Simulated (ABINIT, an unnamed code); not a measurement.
## CsCaH3 (Pm-3m): the gap against temperature

Aim: how phonons shift the band gap of CsCaH3 (Pm-3m), at zero temperature and above.

Main program and level: ABINIT 10.8.3; DFT LDA, scalar-relativistic, plane waves, PseudoDojo norm-conserving pseudopotentials.

### 1. Set-up

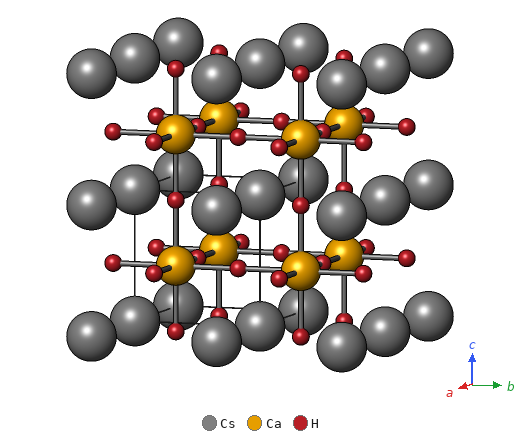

The cell as given, slightly off an axis (caesium grey, calcium orange, hydrogen red). 2×2×2 cells are drawn. Some periodic images of atoms are drawn too.

### 2. Relaxation

The harmonic expansion needs vanishing forces, and a free crystal bears no stress, so cell and atoms are brought to rest. Stress is more sensitive to the basis than forces are: the last 3 Ha under the cutoff are smoothed with ecutsm, and the cutoff is raised above that of the later runs.

The starting cell comes from a relaxation made beforehand in the unnamed code (LDA, PseudoDojo NC).

The input, relax.abi:

```
# relaxation
ionmov 2
optcell 2
dilatmx 1.08
ntime 40
tolmxf 1.0d-05
tolvrs 1.0d-14
prtwf 0
prtden 0
chksymtnons 0

# basis, mesh and filling
ecut 39.0
ecutsm 3.0
ngkpt 6 6 6
nshiftk 1
shiftk 0.0 0.0 0.0
istwfk *1
occopt 1
nband 11
nstep 100
diemac 9.0
prtebands 0
prtgsr 0
useylm 1

# cell and atoms
acell 8.441585536 8.441585536 8.441585536
rprim 
    1.0 0.0 0.0
    0.0 1.0 0.0
    0.0 0.0 1.0
ntypat 3
znucl 55 20 1
natom 5
typat 1 2 3 3 3
xred 
    0.0 0.0 0.0
    0.5 0.5 0.5
    0.5 0.0 0.5
    0.0 0.5 0.5
    0.5 0.5 0.0
pp_dirpath "./pseudo"
pseudos "Cs.upf, Ca.upf, H.upf"
```

Run with:

```
> OMP_NUM_THREADS=1 mpirun -n 4 abinit relax.abi > relax.log
```

Numbers of over 12 decimals in the logs are rounded to 6 here.

relax.abo, the main output file:

```text
[banners, grids, parts of the stress and lines that vanish by symmetry left out]
- input  file    -> relax.abi
- output file    -> relax.abo
- root for input  files -> relaxi
[...]
Symmetries : space group Pm -3 m (#221); Bravais cP (primitive cubic)
[...]
mpw =        8844          nfft =      157464          nkpt =          20
[...]
== DATASET  1 ==================================================================
[...]
cutoff_energies: {ecut:  39.0, pawecutdg:  -1.0, }
[...]
ETOT  1  -63.845859423870    -6.385E+01 3.477E-02 5.213E+02
 ETOT  2  -63.916386041083    -7.053E-02 1.052E-04 2.946E+01
 ETOT  3  -63.918161143088    -1.775E-03 7.576E-05 3.181E+00
 ETOT  4  -63.918290327055    -1.292E-04 4.153E-06 6.003E-02
 ETOT  5  -63.918296922960    -6.596E-06 2.623E-07 3.716E-03
[...]
At SCF step   14       vres2   =  1.33E-15 < tolvrs=  1.00E-14 =>converged.
[...]
sigma(1 1)=  1.17944763E-07  sigma(3 2)=  0.00000000E+00
  sigma(2 2)=  1.17944763E-07  sigma(3 1)=  0.00000000E+00
  sigma(3 3)=  1.17944763E-07  sigma(2 1)=  0.00000000E+00
[...]
convergence: {deltae:  1.137E-12, res2:  1.330E-15, residm:  1.197E-17, diffor: null, }
etotal    :  -6.39182973E+01
[...]
ETOT  1  -63.918297317748    -6.392E+01 1.399E-11 9.932E-06
[...]
At SCF step    7       vres2   =  5.56E-15 < tolvrs=  1.00E-14 =>converged.
[...]
sigma(1 1)=  1.07733611E-07  sigma(3 2)=  0.00000000E+00
  sigma(2 2)=  1.07733611E-07  sigma(3 1)=  0.00000000E+00
  sigma(3 3)=  1.07733611E-07  sigma(2 1)=  0.00000000E+00
[...]
convergence: {deltae: -2.217E-12, res2:  5.563E-15, residm:  4.486E-18, diffor: null, }
etotal    :  -6.39182973E+01
[...]
ETOT  1  -63.918297252920    -6.392E+01 8.358E-08 1.105E-03
[...]
ETOT  9  -63.918297322108    -7.958E-13 2.473E-18 1.173E-14
 ETOT 10  -63.918297322104     4.526E-12 1.984E-19 7.934E-16
 At SCF step   10       vres2   =  7.93E-16 < tolvrs=  1.00E-14 =>converged.
[...]
sigma(1 1)=  1.76897694E-11  sigma(3 2)=  0.00000000E+00
  sigma(2 2)=  1.76897685E-11  sigma(3 1)=  0.00000000E+00
  sigma(3 3)=  1.76897628E-11  sigma(2 1)=  0.00000000E+00
[...]
convergence: {deltae:  4.526E-12, res2:  7.934E-16, residm:  1.984E-19, diffor: null, }
etotal    :  -6.39182973E+01
[...]
At Broyd/MD step   3, gradients are converged :
[...]
sigma(1 1)=  1.76897694E-11  sigma(3 2)=  0.00000000E+00
  sigma(2 2)=  1.76897685E-11  sigma(3 1)=  0.00000000E+00
  sigma(3 3)=  1.76897628E-11  sigma(2 1)=  0.00000000E+00
[...]
- sigma(1 1)=  5.20450983E-07  sigma(3 2)=  0.00000000E+00
- sigma(2 2)=  5.20450957E-07  sigma(3 1)=  0.00000000E+00
- sigma(3 3)=  5.20450792E-07  sigma(2 1)=  0.00000000E+00
[...]
fcart     -0.0000000000E+00 -0.0000000000E+00 -0.0000000000E+00
           strten      1.7689769354E-11  1.7689768487E-11  1.7689762849E-11
================================================================================

[key lines of the parts left out:]
pressure_GPa:  -5.2045E-07
Total energy (etotal) [Ha]= -6.39182973221039E+01
```

Run time: 48 s. Hardware: 4 MPI ranks of Intel Xeon Platinum 8488C (Sapphire Rapids), shared host; 3.2 min of CPU time.

Little changed from the start: no atom moved by 0.005 Å and no cell edge by 0.1 %.

Read from the output:

```
volume per atom : 17.83 Å³
pressure        : -5.20e-7 GPa
```

### 3. Ground state

First-order wavefunctions inherit every error of the ground state, hence the very tight tolvrs.

The input, gs.abi:

```
# ground state
tolvrs 1.0d-16
prtden 1
prtwf 1
prtpot 1

# basis, mesh and filling
ecut 31.0
ngkpt 6 6 6
nshiftk 1
shiftk 0.0 0.0 0.0
istwfk *1
occopt 1
nband 11
nstep 100
diemac 9.0
prtebands 0
prtgsr 0
useylm 1

# cell and atoms
acell 8.441240568 8.441240568 8.441240568
rprim 
    1.0 0.0 0.0
    0.0 1.0 0.0
    0.0 0.0 1.0
ntypat 3
znucl 55 20 1
natom 5
typat 1 2 3 3 3
xred 
    0.0 0.0 0.0
    0.5 0.5 0.5
    0.5 0.0 0.5
    0.0 0.5 0.5
    0.5 0.5 0.0
pp_dirpath "./pseudo"
pseudos "Cs.upf, Ca.upf, H.upf"
```

Run with:

```
> OMP_NUM_THREADS=1 mpirun -n 4 abinit gs.abi > gs.log
```

gs.abo, the main output file:

```text
[banners, grids, parts of the stress and lines that vanish by symmetry left out]
- input  file    -> gs.abi
- output file    -> gs.abo
- root for input  files -> gsi
[...]
Symmetries : space group Pm -3 m (#221); Bravais cP (primitive cubic)
[...]
mpw =        4984          nfft =       91125          nkpt =          20
[...]
== DATASET  1 ==================================================================
[...]
cutoff_energies: {ecut:  31.0, pawecutdg:  -1.0, }
[...]
ETOT  1  -63.848292253008    -6.385E+01 3.132E-02 3.095E+02
 ETOT  2  -63.916046160535    -6.775E-02 7.135E-05 1.711E+01
 ETOT  3  -63.917935705231    -1.890E-03 6.896E-05 1.788E+00
 ETOT  4  -63.918061569947    -1.259E-04 3.992E-06 4.394E-02
 ETOT  5  -63.918068659836    -7.090E-06 2.812E-07 2.223E-03
[...]
ETOT 14  -63.918069041798     6.395E-14 1.365E-18 1.207E-15
 ETOT 15  -63.918069041797     6.182E-13 1.417E-19 2.763E-17
 At SCF step   15       vres2   =  2.76E-17 < tolvrs=  1.00E-16 =>converged.
[...]
sigma(1 1)=  3.24288378E-06  sigma(3 2)=  0.00000000E+00
  sigma(2 2)=  3.24288378E-06  sigma(3 1)=  0.00000000E+00
  sigma(3 3)=  3.24288378E-06  sigma(2 1)=  0.00000000E+00
[...]
convergence: {deltae:  6.182E-13, res2:  2.763E-17, residm:  1.417E-19, diffor: null, }
etotal    :  -6.39180690E+01
[...]
sigma(1 1)=  3.24288378E-06  sigma(3 2)=  0.00000000E+00
  sigma(2 2)=  3.24288378E-06  sigma(3 1)=  0.00000000E+00
  sigma(3 3)=  3.24288378E-06  sigma(2 1)=  0.00000000E+00
[...]
- sigma(1 1)=  9.54089349E-02  sigma(3 2)=  0.00000000E+00
- sigma(2 2)=  9.54089349E-02  sigma(3 1)=  0.00000000E+00
- sigma(3 3)=  9.54089349E-02  sigma(2 1)=  0.00000000E+00
[...]
fcart     -0.0000000000E+00 -0.0000000000E+00 -0.0000000000E+00
           strten      3.2428837841E-06  3.2428837841E-06  3.2428837841E-06
================================================================================

[key lines of the parts left out:]
pressure_GPa:  -9.5409E-02
```

It took 13 s on 4 MPI ranks.

Numbers from this step:

- pressure: -0.09541 GPa

The cell stands at -0.095 GPa, close enough for phonons.

### 4. Empty bands

Empty bands on the ground state's density check that the gap assumed so far is there in this cell.

The input, gap.abi:

```
# empty bands on the ground state's density
iscf -2
getden_filepath "gso_DEN"
tolwfr 1.0d-12
nbdbuf 2
prtwf 0

# basis, mesh and filling
ecut 31.0
ngkpt 6 6 6
nshiftk 1
shiftk 0.0 0.0 0.0
istwfk *1
occopt 1
nband 15
nstep 100
diemac 9.0
prtebands 0
prtgsr 0
useylm 1

# cell and atoms
acell 8.441240568 8.441240568 8.441240568
rprim 
    1.0 0.0 0.0
    0.0 1.0 0.0
    0.0 0.0 1.0
ntypat 3
znucl 55 20 1
natom 5
typat 1 2 3 3 3
xred 
    0.0 0.0 0.0
    0.5 0.5 0.5
    0.5 0.0 0.5
    0.0 0.5 0.5
    0.5 0.5 0.0
pp_dirpath "./pseudo"
pseudos "Cs.upf, Ca.upf, H.upf"
```

Run with:

```
> OMP_NUM_THREADS=1 mpirun -n 4 abinit gap.abi > gap.log
```

gap.abo, the main output file:

```text
[banners, grids, parts of the stress and lines that vanish by symmetry left out]
- input  file    -> gap.abi
- output file    -> gap.abo
- root for input  files -> gapi
[...]
Symmetries : space group Pm -3 m (#221); Bravais cP (primitive cubic)
[...]
mpw =        4984          nfft =       91125          nkpt =          20
[...]
== DATASET  1 ==================================================================
[...]
cutoff_energies: {ecut:  31.0, pawecutdg:  -1.0, }
[...]
-outvars: echo values of variables after computation
            acell      8.4412405680E+00  8.4412405680E+00  8.4412405680E+00 Bohr
================================================================================
```

Run time: 15 s. Hardware: 4 MPI ranks; 61 s of CPU time.

Read from the output:

| Quantity | Value |
| --- | --- |
| gap on the k-mesh | 2.667 eV |

In this cell the gap on the mesh is 2.7 eV, direct, so fixed occupations hold.

### 5. Zone-centre response

The derivative of the wavefunctions by k comes first, since the response to a field is built on it; then the field and the displacements that symmetry doesn't supply are solved at q = 0.

The input, dfpt_gamma.abi:

```
ndtset 2

# common to the responses
getwfk_filepath "gso_WFK"
kptopt 2
nqpt 1
qpt 0.0 0.0 0.0
asr 0
chneut 0

# d/dk
rfelfd1 2
rfdir1 1 1 1
iscf1 -3
tolwfr1 1.0d-20

# displacements, field
rfphon2 1
rfatpol2 1 5
rfdir2 1 1 1
rfelfd2 3
getddk2 1
tolvrs2 1.0d-10
prtwf2 0
prtpot2 1

# basis, mesh and filling
ecut 31.0
ngkpt 6 6 6
nshiftk 1
shiftk 0.0 0.0 0.0
istwfk *1
occopt 1
nband 11
nstep 100
diemac 9.0
prtebands 0
prtgsr 0
useylm 1

# cell and atoms
acell 8.441240568 8.441240568 8.441240568
rprim 
    1.0 0.0 0.0
    0.0 1.0 0.0
    0.0 0.0 1.0
ntypat 3
znucl 55 20 1
natom 5
typat 1 2 3 3 3
xred 
    0.0 0.0 0.0
    0.5 0.5 0.5
    0.5 0.0 0.5
    0.0 0.5 0.5
    0.5 0.5 0.0
pp_dirpath "./pseudo"
pseudos "Cs.upf, Ca.upf, H.upf"
```

Run with:

```
> OMP_NUM_THREADS=1 mpirun -n 4 abinit dfpt_gamma.abi > dfpt_gamma.log
```

dfpt_gamma.abo, the main output file:

```text
[banners, grids, parts of the stress and lines that vanish by symmetry left out]
- input  file    -> dfpt_gamma.abi
- output file    -> dfpt_gamma.abo
- root for input  files -> dfpt_gammai
[...]
DATASET    1 : space group Pm -3 m (#221); Bravais cP (primitive cubic)
[...]
nfft =       91125          nkpt =         112
[...]
DATASET    2 : space group Pm -3 m (#221); Bravais cP (primitive cubic)
[...]
nfft =       91125          nkpt =         112
[...]
== DATASET  1 ==================================================================
[...]
cutoff_energies: {ecut:  31.0, pawecutdg:  -1.0, }
[...]
-  1.00000   1.00000  180309                  znucl, zion, pspdat
[...]
Perturbation : derivative vs k along direction   1
[...]
-ETOT  1  -12.204605060596     -1.220E+01 1.749E-01 0.000E+00
 ETOT  2  -12.259872146180     -5.527E-02 2.989E-03 0.000E+00
 ETOT  3  -12.261048207853     -1.176E-03 1.606E-04 0.000E+00
 ETOT  4  -12.261093410780     -4.520E-05 7.447E-06 0.000E+00
 ETOT  5  -12.261095541032     -2.130E-06 4.259E-07 0.000E+00
[...]
At SCF step   18   max residual=  1.00E-20 < tolwfr=  1.00E-20 =>converged.
[...]
Perturbation : derivative vs k along direction   2
[...]
-ETOT  1  -12.204308401861     -1.220E+01 1.749E-01 0.000E+00
[...]
At SCF step   18   max residual=  1.00E-20 < tolwfr=  1.00E-20 =>converged.
[...]
Perturbation : derivative vs k along direction   3
[...]
-ETOT  1  -12.204604976414     -1.220E+01 1.749E-01 0.000E+00
[...]
At SCF step   18   max residual=  1.00E-20 < tolwfr=  1.00E-20 =>converged.
[...]
1        1       1.0467098753   -0.0000000000
     1        2       0.0000000000    0.0000000000
     1        3       0.0000000000    0.0000000000
     2        1       0.0000000000    0.0000000000
     2        2       1.0467098753   -0.0000000000
     2        3       0.0000000000    0.0000000000
     3        1       0.0000000000    0.0000000000
     3        2       0.0000000000    0.0000000000
     3        3       1.0467098753   -0.0000000000
[...]
== DATASET  2 ==================================================================
[...]
cutoff_energies: {ecut:  31.0, pawecutdg:  -1.0, }
[...]
Perturbation : displacement of atom   1   along direction   1
[...]
-ETOT  1   1.567937     -6.878E+02 1.477E+00 8.303E+01
[...]
At SCF step   10       vres2   =  3.91E-12 < tolvrs=  1.00E-10 =>converged.
[...]
Perturbation : displacement of atom   2   along direction   1
[...]
-ETOT  1   7.892043     -3.218E+03 1.387E+01 5.522E+02
[...]
At SCF step   10       vres2   =  9.55E-11 < tolvrs=  1.00E-10 =>converged.
[...]
Perturbation : displacement of atom   3   along direction   1
[...]
-ETOT  1   1.128466     -7.084E+01 3.260E-01 1.965E+03
[...]
At SCF step   10       vres2   =  8.15E-11 < tolvrs=  1.00E-10 =>converged.
[...]
Perturbation : displacement of atom   3   along direction   2
[...]
-ETOT  1   4.236260     -7.214E+01 3.500E-01 2.843E+03
[...]
At SCF step   10       vres2   =  4.29E-11 < tolvrs=  1.00E-10 =>converged.
[...]
Perturbation : homogeneous electric field along direction   1
[...]
-ETOT  1  -70.538045520532     -7.054E+01 3.410E+00 7.677E+03
[...]
ETOT 10  -75.402262327326     -1.811E-10 8.340E-11 1.356E-09
 ETOT 11  -75.402262327340     -1.373E-11 6.497E-12 1.786E-11
 At SCF step   11       vres2   =  1.79E-11 < tolvrs=  1.00E-10 =>converged.
[...]
Dielectric tensor, in cartesian coordinates,
[...]
1    7   1    7         3.8433362855        -0.0000000000
   1    7   2    7        -0.0000000000        -0.0000000000
   1    7   3    7        -0.0000000000        -0.0000000000
   2    7   1    7        -0.0000000000        -0.0000000000
   2    7   2    7         3.8433362855        -0.0000000000
   2    7   3    7        -0.0000000000        -0.0000000000
   3    7   1    7        -0.0000000000        -0.0000000000
   3    7   2    7        -0.0000000000        -0.0000000000
   3    7   3    7         3.8433362855        -0.0000000000
  Effective charges, in cartesian coordinates,
[...]
1    1   1    7         1.0924876057         0.0000000000
   2    1   1    7         0.0000000000         0.0000000000
   3    1   1    7         0.0000000000         0.0000000000
   1    2   1    7         1.9254466167         0.0000000000
   2    2   1    7         0.0000000000         0.0000000000
[...]
Effective charges, in cartesian coordinates,
[...]
2    7   1    5         0.0000000000         0.0000000000
   3    7   1    5         0.0000000000         0.0000000000
   1    7   2    5         0.0000000000         0.0000000000
   2    7   2    5        -0.9614781340         0.0000000000
   3    7   2    5         0.0000000000         0.0000000000
   1    7   3    5         0.0000000000         0.0000000000
   2    7   3    5         0.0000000000         0.0000000000
   3    7   3    5        -1.0954381608         0.0000000000
  Phonon wavevector (reduced coordinates) :  0.00000  0.00000  0.00000
 Phonon energies in Hartree :
[...]
Phonon frequencies in cm-1    :
- -5.913715E-01 -5.913713E-01 -5.913708E-01  1.174029E+02  1.174029E+02
-  1.174029E+02  4.340080E+02  4.340080E+02  4.340080E+02  4.623133E+02
-  4.623133E+02  4.623133E+02  1.110316E+03  1.110316E+03  1.110316E+03
  Phonon at Gamma, with non-analyticity in the
[...]
Phonon energies in Hartree :
[...]
Phonon frequencies in cm-1    :
- -5.913715E-01 -5.913713E-01 -5.913087E-01  1.174029E+02  1.174029E+02
-  1.180604E+02  4.340080E+02  4.340080E+02  4.340080E+02  4.623133E+02
-  4.623133E+02  6.814244E+02  1.110316E+03  1.110316E+03  1.196296E+03
  Phonon at Gamma, with non-analyticity in the
[...]
Phonon energies in Hartree :
[...]
Phonon frequencies in cm-1    :
- -5.913715E-01 -5.913708E-01 -5.913093E-01  1.174029E+02  1.174029E+02
-  1.180604E+02  4.340080E+02  4.340080E+02  4.340080E+02  4.623133E+02
-  4.623133E+02  6.814244E+02  1.110316E+03  1.110316E+03  1.196296E+03
  Phonon at Gamma, with non-analyticity in the
[...]
Phonon energies in Hartree :
[...]
Phonon frequencies in cm-1    :
- -5.913713E-01 -5.913708E-01 -5.913095E-01  1.174029E+02  1.174029E+02
-  1.180604E+02  4.340080E+02  4.340080E+02  4.340080E+02  4.623133E+02
-  4.623133E+02  6.814244E+02  1.110316E+03  1.110316E+03  1.196296E+03
[...]
fcart2     0.0000000000E+00  0.0000000000E+00  0.0000000000E+00
           strten2     0.0000000000E+00  0.0000000000E+00  0.0000000000E+00
================================================================================
```

The job ended after 5.3 min (4 MPI ranks).

Numbers from this step:

```
miss of the charge sum rule                                       : 4.60e-4 e
largest acoustic frequency at the zone centre before the sum rule : -0.59 cm⁻¹
highest optical zone-centre mode (no LO-TO term)                  : 1110 cm⁻¹
lowest optical zone-centre mode                                   : 117.4 cm⁻¹
mean high-frequency dielectric constant                           : 3.843
largest Born charge in size (third of the trace)                  : 1.925 e
```

Born charge (rows field, columns displacement), before the sum rule (e), principal values of the symmetric part by kind of site:

```tsv
atom	atoms with these values	low	middle	high	mean
Cs1	1	1.09	1.09	1.09	1.09
Ca2	1	1.93	1.93	1.93	1.93
H3	3	-1.10	-0.96	-0.96	-1.01
```

In full for Ca2:

```
1.93 0.00 0.00
0.00 1.93 0.00
0.00 0.00 1.93
```

High-frequency dielectric tensor:

```
3.84 0.00 0.00
0.00 3.84 0.00
0.00 0.00 3.84
```

The acoustic modes at Γ come out as far as 0.6 cm⁻¹ from zero, where they should vanish, a small numerical error; the Born charges miss their sum rule by 4.6e-4 e, which is good.

### 6. Ground state

Scaled from the time of the run at Γ, the full q mesh would overrun the time at hand on this k mesh, so the ground state is made again on a coarser one.

gs.abi: that of step 3 with these lines changed.

```diff
@@ -8,3 +8,3 @@
 ecut 31.0
-ngkpt 6 6 6
+ngkpt 4 4 4
 nshiftk 1
```

Run with:

```
> OMP_NUM_THREADS=1 mpirun -n 4 abinit gs.abi > gs.log
```

gs.abo, the main output file:

```text
[banners, grids, parts of the stress and lines that vanish by symmetry left out]
- input  file    -> gs.abi
- output file    -> gs.abo
- root for input  files -> gsi
[...]
Symmetries : space group Pm -3 m (#221); Bravais cP (primitive cubic)
[...]
mpw =        4982          nfft =       91125          nkpt =          10
[...]
== DATASET  1 ==================================================================
[...]
cutoff_energies: {ecut:  31.0, pawecutdg:  -1.0, }
[...]
ETOT  1  -63.847828140469    -6.385E+01 2.894E-02 3.137E+02
 ETOT  2  -63.916121250123    -6.829E-02 7.096E-05 1.602E+01
 ETOT  3  -63.917910509743    -1.789E-03 6.470E-05 1.694E+00
 ETOT  4  -63.918029668326    -1.192E-04 3.736E-06 4.313E-02
 ETOT  5  -63.918036440319    -6.772E-06 2.709E-07 1.991E-03
[...]
ETOT 14  -63.918036795753     4.924E-12 1.088E-18 9.572E-16
 ETOT 15  -63.918036795757    -3.645E-12 1.588E-19 2.710E-17
 At SCF step   15       vres2   =  2.71E-17 < tolvrs=  1.00E-16 =>converged.
[...]
sigma(1 1)=  2.90461199E-06  sigma(3 2)=  0.00000000E+00
  sigma(2 2)=  2.90461199E-06  sigma(3 1)=  0.00000000E+00
  sigma(3 3)=  2.90461199E-06  sigma(2 1)=  0.00000000E+00
[...]
convergence: {deltae: -3.645E-12, res2:  2.710E-17, residm:  1.588E-19, diffor: null, }
etotal    :  -6.39180368E+01
[...]
sigma(1 1)=  2.90461199E-06  sigma(3 2)=  0.00000000E+00
  sigma(2 2)=  2.90461199E-06  sigma(3 1)=  0.00000000E+00
  sigma(3 3)=  2.90461199E-06  sigma(2 1)=  0.00000000E+00
[...]
- sigma(1 1)=  8.54566350E-02  sigma(3 2)=  0.00000000E+00
- sigma(2 2)=  8.54566350E-02  sigma(3 1)=  0.00000000E+00
- sigma(3 3)=  8.54566350E-02  sigma(2 1)=  0.00000000E+00
[...]
fcart     -0.0000000000E+00 -0.0000000000E+00 -0.0000000000E+00
           strten      2.9046119872E-06  2.9046119872E-06  2.9046119872E-06
================================================================================

[key lines of the parts left out:]
pressure_GPa:  -8.5457E-02
```

Wall time 9.2 s (4 MPI ranks).

Numbers from this step:

```
pressure : -0.08546 GPa
```

(Continued in part 2 of 5.)

[Host names and launcher messages were left out of these logs when they were recorded.]

[Logs are printed without paths, hosts, clocks, repeated set-up lines and the standing remarks that a program may print on its own settings, such as how far it seeks lower states.]

[Hosts, paths, dates, database ids (printed as entryN), source tags and the programs' standing remarks are cut or masked in the printed files.]
